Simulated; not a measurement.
# The band structure of WTeSe

A single layer of WTeSe with a hexagonal cell, 3.5 Å from its lowest to its highest nuclei; a = 3.437 Å in the plane. These bands were taken from a PBE calculation by the program (a plane-wave cutoff of 420 eV and 8 × 8 × 1 k-points). Zero is the top of the valence band.

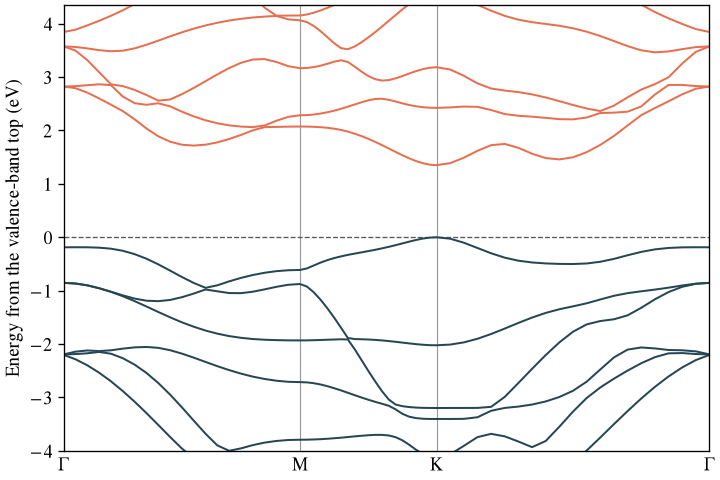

Both band edges lie at K on this path. The smallest gap on the path, 1.35 eV, is a vertical one to within 0.01 eV. PBE as a rule gives too small a gap, so the measured one is probably larger. Spin–orbit coupling is left out.

| point | highest filled (eV) | lowest empty (eV) | difference (eV) |
| --- | --- | --- | --- |
| Γ | −0.19 | 2.82 | 3.01 |
| M | −0.61 | 2.07 | 2.69 |
| K | 0.00 | 1.35 | 1.35 |

Measured cost: 8.6 s on 4 threads of Intel Xeon Platinum 8259CL at 2.50GHz (Skylake/Cascade Lake), shared host (SCF and bands, PBE, TeWSe, 3 atoms, k-mesh 8×8×1, cutoff 420 eV).
